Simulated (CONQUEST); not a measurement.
## Run report: MgO$_{2}$, converge calculation

System: MgO$_{2}$ (P1, 12 atoms in the cell).
Method: Kohn-Sham DFT of a periodic cell, PBE, PseudoDojo NC PBE, no spin polarisation (CONQUEST 1.3).

The structure derives from a Materials Project entry. It belongs to a series of runs on one base structure; here: k_mesh = [4, 4, 4].

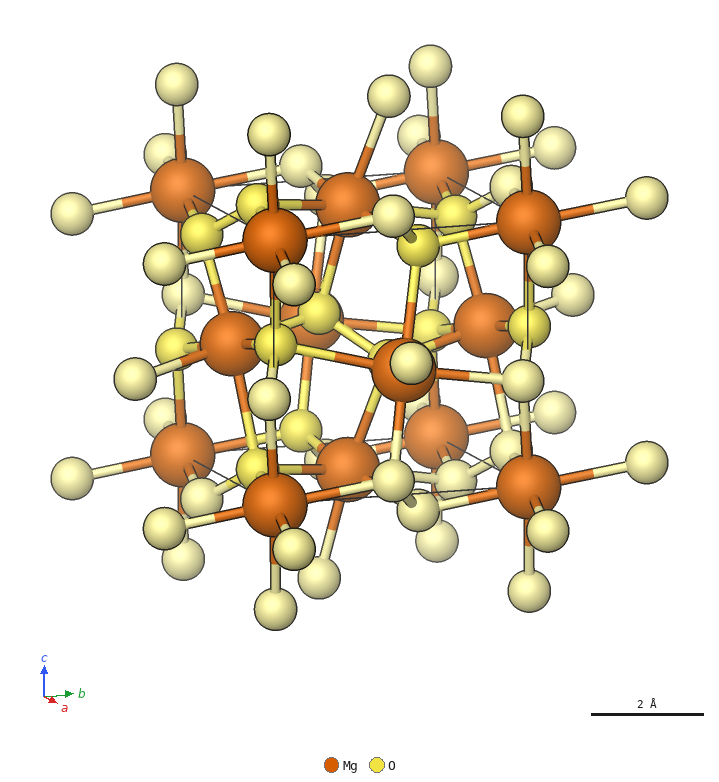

*The structure (ball-and-stick view of the cell of the calculation, seen slightly off an axis; neighbours outside the cell are drawn fainter).*

Near neighbours in the crystal (not all of them lie inside the picture): Mg has 6 O at 1.79 to 2.35 Å; O has 3 Mg at 1.79 to 2.35 Å and 1 O at 1.37 to 1.53 Å.

## The input
```
IO.Title MgO2
IO.Coordinates coords.dat
IO.FractionalAtomicCoords T
IO.Iprint 2
IO.Iprint_init 1
General.NumberOfSpecies 2
General.PseudopotentialType hamann
AtomMove.TypeOfRun static
AtomMove.FullStress T
Grid.GridCutoff 150
DM.SolutionMethod diagon
Diag.MPMesh T
Diag.GammaCentred T
Diag.MPMeshX 4
Diag.MPMeshY 4
Diag.MPMeshZ 4
Diag.kT 0.00183747
minE.SCTolerance 1e-6
SC.MaxIters 100
IO.AtomChargeOutput T
%block ChemicalSpeciesLabel
1 24.310 Mg
2 16.000 O
%endblock
```

Launched with:
```bash
OMP_NUM_THREADS=1 Conquest
```

## Log
```
Simulation cell dimensions:     9.1248 a0 x     9.1248 a0 x     9.1248 a0

      Atomic coordinates (a0)
         Atom         X         Y         Z  Species
            1    0.1024    0.0014    9.1101        1
            2    4.5728    0.1604    4.6511        1
            3    0.0519    4.6515    4.2984        1
            4    4.2163    4.4414    9.0770        1
            5    0.9931    8.5883    3.8360        2
            6    5.5390    0.7158    0.4632        2
            7    8.2695    5.5008    8.3619        2
            8    3.7139    3.5961    5.3055        2
            9    5.2449    5.5466    3.8192        2
           10    0.9506    3.9404    0.7066        2
           11    3.7291    8.4925    8.3138        2
           12    7.9915    0.4728    5.2481        2

         Monkhorst-Pack mesh:   4 x   4 x   4 gamma-centred
        This calculation includes non-local pseudopotentials,
         with a maximum core radius of      9.03060065

    Job title: MgO2
    Job to be run: static calculation

    Ground state search:
      Support functions represented with PAO basis
      1:1 PAO to SF mapping
      Non-spin-polarised electrons
      Solving for the K matrix using diagonalisation
      Using Fermi-Dirac smearing

    Integration grid size:     60 x   60 x   60

    Integration grid spacing:  0.152 a0 x 0.152 a0 x 0.152 a0

    Number of species:  2
    --------------------------------------------------------
    |   #  mass (au)  Charge (e)  SF Rad (a0)  NSF  Label  |
    --------------------------------------------------------
    |   1     24.310      10.000        9.277    8  Mg     |
    |   2     16.000       6.000        5.171    9  O      |
    --------------------------------------------------------
          SCF tolerance:                 0.00000100
          SCF iterations:               100

    The functional used will be GGA PBE96

           radial cut-off to be used is taken to be max PAO cut-off radius for this species:    9.030601

           greatest ang. mom. for making density from PAOs:  1

           radial cut-off to be used is taken to be max PAO cut-off radius for this species:    4.914330

           greatest ang. mom. for making density from PAOs:  2
    Minimum blocs/proc is     3375. Maximum blocs/proc is     3375
    set_atom_dens: In set_atomic_density, electrons :      88.000000000000
 matrix_size & matrix_size_padH =          104         104

    Screened ion int: energy:    -284.612328744917 Ha

    new_SC_potl: Starting.  Tolerance:  0.10000E-05

    PulayMixSC: Starting Pulay mixing, A_up =  0.500 A_dn =  0.500
    PulayMixSC: Spin non-polarised calculation.
          Harris-Foulkes Energy            :      -369.927712204857642 Ha
          (TS=0 as O(N) or entropic contribution is negligible)
          DFT Total Energy                 :      -369.517050800618790 Ha
          Total number of electrons        :        88.000000000000469
    PulayMixSC: Pulay iteration     1 residual:              0.61577E-02
          Harris-Foulkes Energy            :      -369.687658603081047 Ha
          (TS=0 as O(N) or entropic contribution is negligible)
          DFT Total Energy                 :      -369.667386708709728 Ha
          Total number of electrons        :        88.000002509233042
    PulayMixSC: Pulay iteration     2 residual:              0.20801E-02
          Harris-Foulkes Energy            :      -369.674441742975318 Ha
          (TS=0 as O(N) or entropic contribution is negligible)
          DFT Total Energy                 :      -369.668562058426460 Ha
          Total number of electrons        :        87.999997966558709
    PulayMixSC: Pulay iteration     3 residual:              0.71820E-03
          Harris-Foulkes Energy            :      -369.673742047962151 Ha
          (TS=0 as O(N) or entropic contribution is negligible)
          DFT Total Energy                 :      -369.668212952074100 Ha
          Total number of electrons        :        87.999995888675244
    PulayMixSC: Pulay iteration     4 residual:              0.44432E-03
          Harris-Foulkes Energy            :      -369.672309913191611 Ha
          (TS=0 as O(N) or entropic contribution is negligible)
          DFT Total Energy                 :      -369.672221544281058 Ha
          Total number of electrons        :        87.999994960295780
    PulayMixSC: Pulay iteration     5 residual:              0.57431E-04
          Harris-Foulkes Energy            :      -369.672290169540815 Ha
          (TS=0 as O(N) or entropic contribution is negligible)
          DFT Total Energy                 :      -369.672272428310350 Ha
          Total number of electrons        :        87.999994796766345
    PulayMixSC: Pulay iteration     6 residual:              0.25183E-04
          Harris-Foulkes Energy            :      -369.672285282647465 Ha
          (TS=0 as O(N) or entropic contribution is negligible)
          DFT Total Energy                 :      -369.672284899060003 Ha
          Total number of electrons        :        87.999994750229590
    PulayMixSC: Pulay iteration     7 residual:              0.55591E-05
          Harris-Foulkes Energy            :      -369.672285149520405 Ha
          (TS=0 as O(N) or entropic contribution is negligible)
          DFT Total Energy                 :      -369.672285059350315 Ha
          Total number of electrons        :        87.999994719054371
    PulayMixSC: Pulay iteration     8 residual:              0.25704E-05
          Harris-Foulkes Energy            :      -369.672285120661911 Ha
          (TS=0 as O(N) or entropic contribution is negligible)
          DFT Total Energy                 :      -369.672285095360110 Ha
          Total number of electrons        :        87.999994700905958
    PulayMixSC: Pulay iteration     9 residual:              0.11107E-05
          Harris-Foulkes Energy            :      -369.672285112016084 Ha
          (TS=0 as O(N) or entropic contribution is negligible)
          DFT Total Energy                 :      -369.672285108760718 Ha
          Total number of electrons        :        87.999994693884759
    PulayMixSC: Pulay iteration    10 residual:              0.35702E-06
    PulayMixSC: Reached SCF tolerance of  0.35702E-06 after     10 iterations
      | Number of electrons      =        87.999995
      |* band energy as 2Tr[K.H] =       -96.665558571638243 Ha
      |  screened ion-ion energy =      -284.612328744916567 Ha
      |  Ha correction           =        -1.947802585652448 Ha
      |  XC correction           =        13.553412951641793 Ha
      |* Harris-Foulkes energy   =      -369.672285112016084 Ha
      |* DFT total energy        =      -369.672285108760718 Ha
      |  estimated accuracy      =        -0.000000003255366 Ha

    force: Forces on atoms (Ha/a0)
    force:  Atom   X              Y              Z
    force:     1  -0.0173824302   0.0092247952  -0.0073056028
    force:     2  -0.0133214501  -0.0253097047  -0.0273405977
    force:     3  -0.0114926487  -0.0011293684   0.0294603819
    force:     4   0.0739752009   0.0292188778  -0.0152171015
    force:     5   0.0030486346  -0.0392972086  -0.0382538333
    force:     6   0.0478046706   0.0682837340   0.0783232659
    force:     7  -0.0132270333   0.0007466591  -0.0249848262
    force:     8  -0.0109068308   0.0333760447   0.0048857290
    force:     9   0.0077896649  -0.0164667735  -0.0168677464
    force:    10  -0.0496655817  -0.0373091337   0.0234055088
    force:    11  -0.0599126509  -0.0676775356  -0.0511701764
    force:    12   0.0339895349   0.0517607968   0.0343306461

    force: Maximum force :        0.07832327(Ha/a0) on atom         6 in z direction
    force: Force Residual:        0.06360363 Ha/a0
    force: Total stress:        -30.80460298    -1.74098540    -1.56645230 GPa
                            -1.74098540   -15.93714890    -5.14624218
                            -1.56645230    -5.14624218   -15.12505729
    force: Average pressure:     20.62226972 GPa

    force: Finished force
    get_E_and_F: Change in energy during last step of electronic optimisation:  0.86458E-08

    BIBLIOGRAPHY: Please consider citing the following references in the conquest.bib file

    CONQUEST:         Bowler2002pt, Miyazaki2004, Nakata2020
    Basis:            Bowler2019
    DM:               Bowler:2006xr
    Pseudopotentials: Hamann2013, Bowler2019
    XC functional:    Perdew1996
```

## File coords.dat
```
    9.1247551303     0.0000000000     0.0000000000
    0.0000000000     9.1247551303     0.0000000000
    0.0000000000     0.0000000000     9.1247551303
12
  0.0112270000   0.0001530000   0.9983950000 1 T T T
  0.5011470000   0.0175840000   0.5097230000 1 T T T
  0.0056900000   0.5097670000   0.4710700000 1 T T T
  0.4620680000   0.4867370000   0.9947650000 1 T T T
  0.1088380000   0.9412120000   0.4203940000 2 T T T
  0.6070350000   0.0784410000   0.0507670000 2 T T T
  0.9062690000   0.6028410000   0.9164020000 2 T T T
  0.4070170000   0.3941050000   0.5814430000 2 T T T
  0.5748010000   0.6078680000   0.4185560000 2 T T T
  0.1041740000   0.4318380000   0.0774400000 2 T T T
  0.4086820000   0.9307050000   0.9111250000 2 T T T
  0.8758090000   0.0518140000   0.5751530000 2 T T T
```

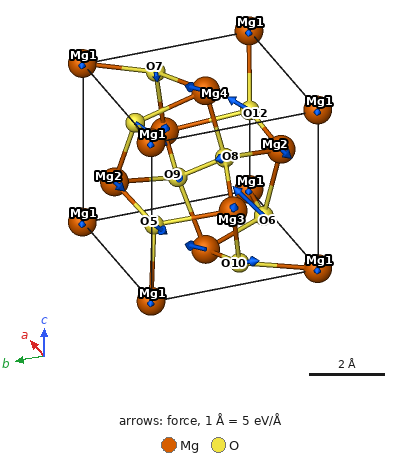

*Forces on the atoms as blue arrows (ball-and-stick view of the cell of the calculation, seen at an oblique angle; atoms are numbered from 1 in the order of the input).*

The largest act on O6 (5.88 eV/Å); O11 (5.34 eV/Å); Mg4 (4.16 eV/Å); O12 (3.64 eV/Å), among others. The geometry is not a stationary point of this energy.

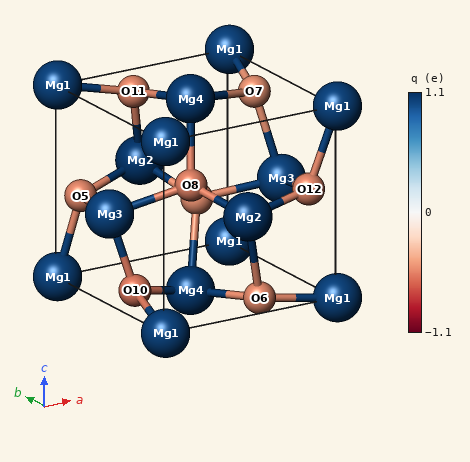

*Mulliken charges, as the colour of each atom (ball-and-stick view of the cell of the calculation, seen at an oblique angle; atoms are numbered from 1 in the order of the input).*

By element: Mg +1.00 to +1.04 and O −0.55 to −0.48 e.

## Results in brief

| quantity | value |
| --- | --- |
| outcome | converged |
| space group (tolerance 0.01 Å) | P1 (1) |
| electrons treated | 88 |
| free energy | −10059.2953 eV |
| Fermi energy of the self-consistent step | −5.336 eV |
| gap on the k-point mesh | 2.69 eV |
| pressure | 20.62 GPa |
| largest force (length of the vector) | 5.882 eV/Å |
| hardware | 1 thread of Intel Xeon (Sapphire Rapids), 16 GiB of memory available, shared host |
| wall time | 1.9 min |
| peak memory | 1.6 GiB |

## Notes

Points of doubt noted for this run: small atomic basis.
